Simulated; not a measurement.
# Li₃ClO: crystal structure

Li₃ClO in the cubic space group Pm3̄m, a = 3.840 Å. Cell and atoms were relaxed with PBEsol.

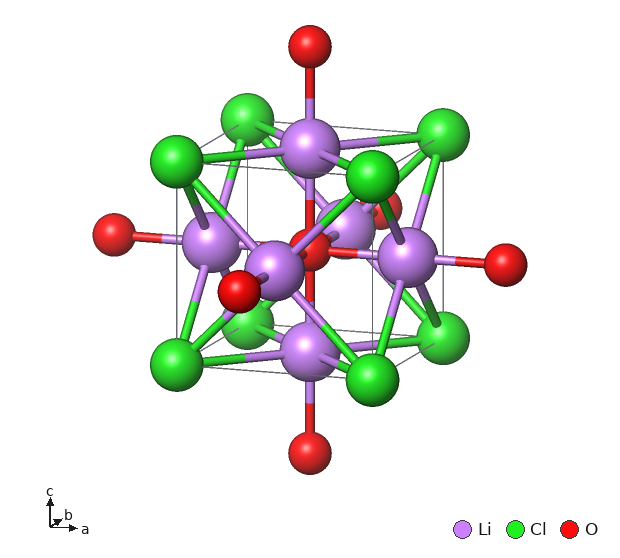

Thin lines mark the conventional cell. Atoms beyond the cell are drawn where they complete the neighbours of those inside.

## Read from the plot

1. How many Cl or O atoms surround each Li, and how are they arranged?
2. And seen from O: to which atoms is it bound?

## Answers

1. Four Cl and two O, at the corners of a distorted octahedron, two at 1.92 Å and four at 2.71 Å.
2. To six Li.

Run time: 3.3 s on 4 threads of Arm Neoverse V2, shared host (cell relaxation, PBEsol, Li3ClO, 5 atoms, k-mesh 6×6×6, cutoff 420 eV).
